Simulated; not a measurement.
Run report: BSi2H6Cl, molecular dynamics (part 1 of 2)

- system: BSi2H6Cl
- method: RKS BLYP/6-31G*

The geometry comes from this level: PBE0-D4/def2-TZVP. Figures and captions count atoms from 1; the log counts them from 0 in places.

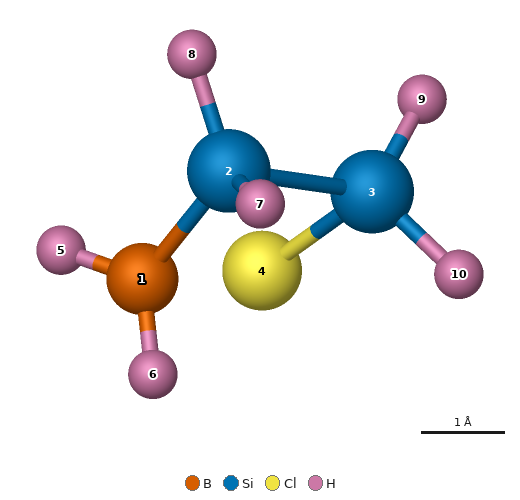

Fig. 1: The starting structure (ball-and-stick view, seen at a tilt; atoms are numbered from 1 in the order of the input). Bond lengths as drawn: B–H 1.19 to 1.20 Å, B–Si 2.03 Å, Cl–Si 2.14 Å, H–Si 1.49 Å and Si–Si 2.32 Å.

## The input
```yaml
crystal:
  periodic: [false, false, false]
  atoms:
    - {symbol: B, position_ang: [-1.262358, 0.908176, -0.146394]}
    - {symbol: Si, position_ang: [0.681987, 0.716890, -0.696163]}
    - {symbol: Si, position_ang: [0.741059, -1.226736, 0.576706]}
    - {symbol: Cl, position_ang: [-1.397951, -1.209498, 0.686031]}
    - {symbol: H, position_ang: [-2.132081, 0.834492, -0.962282]}
    - {symbol: H, position_ang: [-1.483501, 1.500975, 0.868652]}
    - {symbol: H, position_ang: [1.656672, 1.737394, -0.223922]}
    - {symbol: H, position_ang: [0.974811, 0.395704, -2.119885]}
    - {symbol: H, position_ang: [1.102441, -2.561076, 0.034174]}
    - {symbol: H, position_ang: [1.202021, -1.147421, 1.986181]}
basis:
  gaussian: {orbitals: "6-31G*"}
hamiltonian: {xc: {name: BLYP}}
md: {timestep: 1 fs, n_steps: 20, ensemble: nvt_langevin, temperature: 500, initial_velocities: maxwell_boltzmann, friction: 0.01, seed: 602}
```

Machine: 2 threads of Arm Neoverse V1, 23 GiB of memory available, shared host.

Command:
```bash
dft run in.yaml --threads 2 --pin off --events-out ev --progress --plain --max-ram 4352MiB
```

## The program's output
```
Functional definition: BLYP
  name "BLYP"
  cite "Becke, Phys. Rev. A 38, 3098 (1988) doi:10.1103/PhysRevA.38.3098"
  cite "Lee, Yang & Parr, Phys. Rev. B 37, 785 (1988) doi:10.1103/PhysRevB.37.785"
  parameter beta = 0.0042
  parameter a = 0.04918
  parameter b = 0.132
  parameter c = 0.2533
  parameter d = 0.349
  exchange = b88_x(beta = beta)
  correlation = lyp_c(a = a, b = b, c = c, d = d)
1048 factors; their error is unknown
mean field evaluation 1: about -29046.5579 eV, gradient 2.6e1 eV
mean field evaluation 2: about -29045.5153 eV, gradient 3.1e1 eV
mean field evaluation 4: about -29049.1912 eV, gradient 7.7e-1 eV
mean field evaluation 8: about -29049.1044 eV, gradient 2.1e-2 eV
mean field -29049.10441191 eV, -1067.5348969475 hartree, gradient 4.5e-5 eV, S^2 0.000000; 0 other end points of the search recorded, 0 dependent functions left out
the calculation of the forces begins
reference -29049.10477277 eV, -1067.5349102088 hartree; 28, 28 occupied and 56, 56 virtual orbitals, 1048 factors
md step     0: t =     0.00 fs  T =   450.0 K  F+E_penalty+E_count = -29049.10441191 eV  E_kin = 0.581670 eV  (25 SCF iters)
these checks for a lower state are left out or cut short: starts, cluster_reference, orbital_swaps, neighbouring_geometries, increment
1048 factors; their error is unknown
mean field evaluation 16: about -29049.1570 eV, gradient 1.5e0 eV
mean field -29049.08064893 eV, -1067.5340236739 hartree, gradient 9.1e-6 eV, S^2 0.000000; 0 other end points of the search recorded, 0 dependent functions left out
[... from here on the field's lines of each further geometry are left out, up to the last ...]
md step     1: t =     1.00 fs  T =   407.6 K  F+E_penalty+E_count = -29049.08064893 eV  E_kin = 0.526824 eV  (27 SCF iters)
md step     2: t =     2.00 fs  T =   336.6 K  F+E_penalty+E_count = -29049.03465205 eV  E_kin = 0.435076 eV  (27 SCF iters)
md step     3: t =     3.00 fs  T =   303.1 K  F+E_penalty+E_count = -29048.99734539 eV  E_kin = 0.391735 eV  (27 SCF iters)
md step     4: t =     4.00 fs  T =   293.7 K  F+E_penalty+E_count = -29048.97739681 eV  E_kin = 0.379662 eV  (27 SCF iters)
md step     5: t =     5.00 fs  T =   278.8 K  F+E_penalty+E_count = -29048.95681211 eV  E_kin = 0.360394 eV  (28 SCF iters)
md step     6: t =     6.00 fs  T =   241.6 K  F+E_penalty+E_count = -29048.92844635 eV  E_kin = 0.312305 eV  (28 SCF iters)
md step     7: t =     7.00 fs  T =   199.9 K  F+E_penalty+E_count = -29048.89903997 eV  E_kin = 0.258333 eV  (28 SCF iters)
md step     8: t =     8.00 fs  T =   197.5 K  F+E_penalty+E_count = -29048.87497469 eV  E_kin = 0.255242 eV  (28 SCF iters)
md step     9: t =     9.00 fs  T =   202.3 K  F+E_penalty+E_count = -29048.85836513 eV  E_kin = 0.261462 eV  (28 SCF iters)
md step    10: t =    10.00 fs  T =   219.9 K  F+E_penalty+E_count = -29048.84082812 eV  E_kin = 0.284234 eV  (28 SCF iters)
md step    11: t =    11.00 fs  T =   243.7 K  F+E_penalty+E_count = -29048.81983519 eV  E_kin = 0.314994 eV  (28 SCF iters)
md step    12: t =    12.00 fs  T =   222.7 K  F+E_penalty+E_count = -29048.79381110 eV  E_kin = 0.287924 eV  (28 SCF iters)
md step    13: t =    13.00 fs  T =   198.7 K  F+E_penalty+E_count = -29048.77526795 eV  E_kin = 0.256800 eV  (28 SCF iters)
md step    14: t =    14.00 fs  T =   197.8 K  F+E_penalty+E_count = -29048.77570815 eV  E_kin = 0.255626 eV  (28 SCF iters)
md step    15: t =    15.00 fs  T =   195.9 K  F+E_penalty+E_count = -29048.78941708 eV  E_kin = 0.253167 eV  (28 SCF iters)
md step    16: t =    16.00 fs  T =   212.9 K  F+E_penalty+E_count = -29048.81289807 eV  E_kin = 0.275148 eV  (29 SCF iters)
md step    17: t =    17.00 fs  T =   219.2 K  F+E_penalty+E_count = -29048.83514934 eV  E_kin = 0.283396 eV  (28 SCF iters)
md step    18: t =    18.00 fs  T =   241.1 K  F+E_penalty+E_count = -29048.84038801 eV  E_kin = 0.311655 eV  (27 SCF iters)
md step    19: t =    19.00 fs  T =   235.7 K  F+E_penalty+E_count = -29048.82130162 eV  E_kin = 0.304709 eV  (28 SCF iters)
the calculation of the forces begins
reference -29048.79054357 eV, -1067.5233624987 hartree; 28, 28 occupied and 56, 56 virtual orbitals, 1048 factors
1048 factors; their error is unknown
mean field evaluation 192: about -29048.7902 eV, gradient 2.2e-5 eV
mean field -29048.79017973 eV, -1067.5233491279 hartree, gradient 1.1e-5 eV, S^2 0.000000; 1 other end points of the search recorded, 0 dependent functions left out
the calculation of the forces begins
reference -29048.79054357 eV, -1067.5233624987 hartree; 28, 28 occupied and 56, 56 virtual orbitals, 1048 factors
md step    20: t =    20.00 fs  T =   253.3 K  F+E_penalty+E_count = -29048.79017973 eV  E_kin = 0.327458 eV  (27 SCF iters)
```

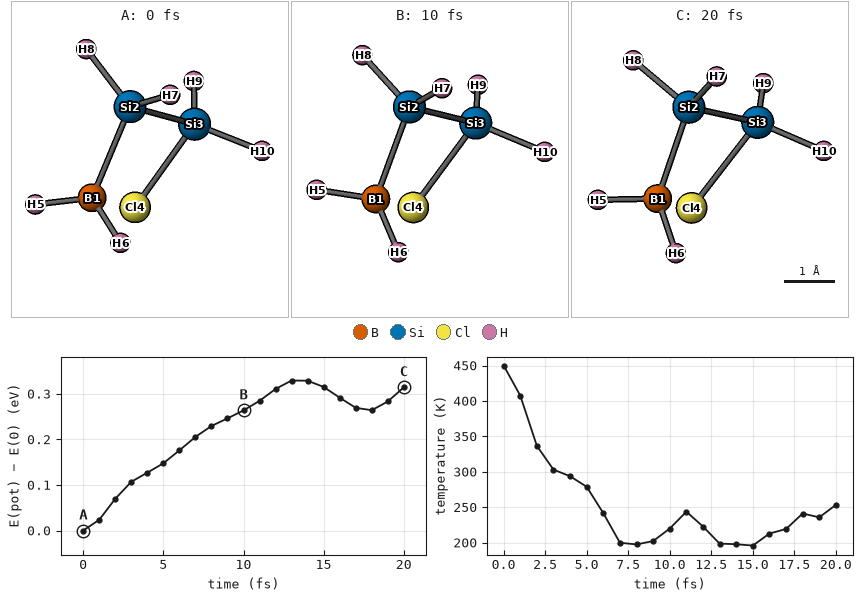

Fig. 2: Frames of the molecular dynamics (ball-and-stick, seen at a tilt) above the curves, on which the letters mark them. The trajectory kept here has 21 frames over 20 fs. The temperature starts at 450 K, ranges from 196 to 450 K and averages 222 K over the second half. The potential energy ends 0.314 eV above its first value. After an unweighted best fit of the last frame on the first, the root-mean-square displacement is 0.20 Å.

```
Total energy: -29048.79054357 eV, -1067.5233624987 hartree
Atom 0 at    -1.251919     0.845918    -0.038838 Å, force    -1.994967     1.238019     0.448406 eV/Å
Atom 1 at     0.633519     0.736506    -0.677132 Å, force     0.322897    -0.723672    -1.252046 eV/Å
Atom 2 at     0.795373    -1.217649     0.646824 Å, force     0.050458    -0.757153    -0.457104 eV/Å
Atom 3 at    -1.460422    -1.195610     0.651120 Å, force     0.439494    -0.280800     0.065782 eV/Å
Atom 4 at    -2.025293     0.892199    -0.985075 Å, force     0.261436    -0.217676     0.212350 eV/Å
Atom 5 at    -1.778186     1.448045     0.924767 Å, force     0.922531    -0.402744    -0.575549 eV/Å
Atom 6 at     1.740052     1.750756    -0.627252 Å, force    -0.060507    -0.065084     0.188181 eV/Å
Atom 7 at     0.566699     0.183645    -2.147348 Å, force     0.265689     0.389888     0.897611 eV/Å
Atom 8 at     1.167564    -2.672620     0.268212 Å, force    -0.203682     0.729881     0.048907 eV/Å
Atom 9 at     1.196668    -1.085974     2.061471 Å, force    -0.003348     0.089340     0.423462 eV/Å
Dipole moment:     0.465156    -0.201431     0.105434 e Å
```

## Trajectory as extended XYZ (Å, eV, eV/Å), 21 frames, from step=0 to step=20
```
10
Properties=species:S:1:pos:R:3:forces:R:3 step=0 time_fs=0.0 energy=-29049.10441 temperature=450.0
B    -1.2624    0.9082   -0.1464   -0.1573   0.2957  -0.0882
Si    0.6820    0.7169   -0.6962    0.0424   0.1816  -0.1001
Si    0.7411   -1.2267    0.5767    0.5766  -0.0528  -0.0294
Cl   -1.3980   -1.2095    0.6860   -0.7317  -0.3933   0.2091
H    -2.1321    0.8345   -0.9623   -0.0906   0.0337  -0.0770
H    -1.4835    1.5010    0.8687   -0.0342   0.0809   0.0789
H     1.6567    1.7374   -0.2239    0.1611   0.1281   0.0397
H     0.9748    0.3957   -2.1199    0.0807  -0.0336  -0.1917
H     1.1024   -2.5611    0.0342    0.0658  -0.2158  -0.0412
H     1.2020   -1.1474    1.9862    0.0873  -0.0245   0.2000
10
Properties=species:S:1:pos:R:3:forces:R:3 step=1 time_fs=1.0 energy=-29049.08065 temperature=407.6
B    -1.2620    0.9031   -0.1379   -0.0123  -0.0237  -0.7474
Si    0.6805    0.7166   -0.6959    0.0440   0.0038  -0.4788
Si    0.7438   -1.2253    0.5804    0.5138  -0.1893  -0.2926
Cl   -1.3987   -1.2083    0.6835   -0.7252  -0.3844   0.1686
H    -2.0925    0.8497   -0.9969   -0.1476  -0.0098  -0.0099
H    -1.5097    1.4684    0.8539   -0.1558   0.4414   0.6495
H     1.6513    1.7446   -0.2513    0.2580   0.1779   0.0656
H     0.9507    0.3727   -2.1446    0.0091   0.0761   0.2052
H     1.0956   -2.5778    0.0533    0.0522  -0.0707   0.0101
H     1.1907   -1.1300    1.9799    0.1638  -0.0212   0.4298
10
Properties=species:S:1:pos:R:3:forces:R:3 step=2 time_fs=2.0 energy=-29049.03465 temperature=336.6
B    -1.2614    0.8984   -0.1300    0.0656  -0.2277  -1.2523
Si    0.6782    0.7157   -0.6956    0.0812  -0.1161  -0.7656
Si    0.7467   -1.2235    0.5842    0.4785  -0.3822  -0.4937
Cl   -1.3998   -1.2065    0.6815   -0.7108  -0.3845   0.1259
H    -2.0552    0.8661   -1.0293   -0.1697  -0.0461   0.1032
H    -1.5350    1.4395    0.8489   -0.2564   0.6854   1.0179
H     1.6471    1.7519   -0.2772    0.3186   0.2002   0.0812
H     0.9329    0.3519   -2.1654   -0.0504   0.1679   0.5222
H     1.0899   -2.5961    0.0695    0.0281   0.1204   0.0765
H     1.1808   -1.1152    1.9782    0.2152  -0.0174   0.5847
10
Properties=species:S:1:pos:R:3:forces:R:3 step=3 time_fs=3.0 energy=-29048.99734 temperature=303.1
B    -1.2596    0.8932   -0.1233    0.0266  -0.1977  -1.3350
Si    0.6753    0.7151   -0.6955    0.1722  -0.1605  -0.9189
Si    0.7494   -1.2214    0.5880    0.4658  -0.5730  -0.6335
Cl   -1.4012   -1.2041    0.6794   -0.6863  -0.3945   0.0856
H    -2.0190    0.8812   -1.0575   -0.2037  -0.0774   0.2107
H    -1.5614    1.4185    0.8566   -0.2509   0.7019   0.9705
H     1.6443    1.7620   -0.3022    0.3264   0.1749   0.0817
H     0.9191    0.3338   -2.1786   -0.0934   0.2318   0.7191
H     1.0866   -2.6129    0.0835    0.0001   0.3076   0.1368
H     1.1738   -1.1035    1.9790    0.2432  -0.0131   0.6830
10
Properties=species:S:1:pos:R:3:forces:R:3 step=4 time_fs=4.0 energy=-29048.97740 temperature=293.7
B    -1.2583    0.8871   -0.1179   -0.0922   0.0240  -0.9994
Si    0.6719    0.7146   -0.6958    0.3108  -0.1292  -0.9492
Si    0.7517   -1.2194    0.5914    0.4669  -0.6753  -0.6385
Cl   -1.4035   -1.2018    0.6774   -0.6515  -0.4097   0.0464
H    -1.9826    0.8936   -1.0810   -0.2850  -0.1063   0.2658
H    -1.5913    1.4046    0.8746   -0.1236   0.5322   0.5580
H     1.6452    1.7739   -0.3240    0.2670   0.0846   0.0560
H     0.9044    0.3152   -2.1846   -0.1159   0.2796   0.8179
H     1.0839   -2.6244    0.0990   -0.0129   0.4153   0.1649
H     1.1695   -1.0921    1.9841    0.2363  -0.0152   0.6781
10
Properties=species:S:1:pos:R:3:forces:R:3 step=5 time_fs=5.0 energy=-29048.95681 temperature=278.8
B    -1.2580    0.8807   -0.1127   -0.2654   0.3007  -0.5084
Si    0.6689    0.7143   -0.6962    0.4180  -0.0870  -0.8832
Si    0.7539   -1.2177    0.5944    0.4933  -0.7521  -0.5248
Cl   -1.4064   -1.1998    0.6760   -0.6033  -0.4322   0.0090
H    -1.9489    0.9034   -1.1005   -0.3701  -0.1287   0.3100
H    -1.6242    1.3925    0.8999    0.0759   0.3054  -0.0018
H     1.6471    1.7840   -0.3427    0.2072  -0.0021   0.0298
H     0.8900    0.2956   -2.1822   -0.1221   0.3128   0.8199
H     1.0828   -2.6355    0.1159   -0.0273   0.5091   0.1821
H     1.1694   -1.0806    1.9933    0.1939  -0.0259   0.5674
10
Properties=species:S:1:pos:R:3:forces:R:3 step=6 time_fs=6.0 energy=-29048.92845 temperature=241.6
B    -1.2586    0.8749   -0.1073   -0.4567   0.5319  -0.1115
Si    0.6660    0.7144   -0.6966    0.4714  -0.0529  -0.7278
Si    0.7563   -1.2164    0.5971    0.5400  -0.7729  -0.3218
Cl   -1.4096   -1.1977    0.6750   -0.5415  -0.4596  -0.0203
H    -1.9209    0.9100   -1.1182   -0.4197  -0.1437   0.3948
H    -1.6546    1.3823    0.9257    0.2720   0.1168  -0.5088
H     1.6471    1.7928   -0.3618    0.1723  -0.0590   0.0181
H     0.8767    0.2770   -2.1705   -0.1159   0.3188   0.7124
H     1.0848   -2.6437    0.1323   -0.0431   0.5700   0.1893
H     1.1749   -1.0680    2.0054    0.1213  -0.0494   0.3755
```

Time and hardware: the run behind this (10 atoms in its input) took 38 s (wall time) on 2 threads of Arm Neoverse V1. The machine was shared, so the time is rough. The program was a development build.
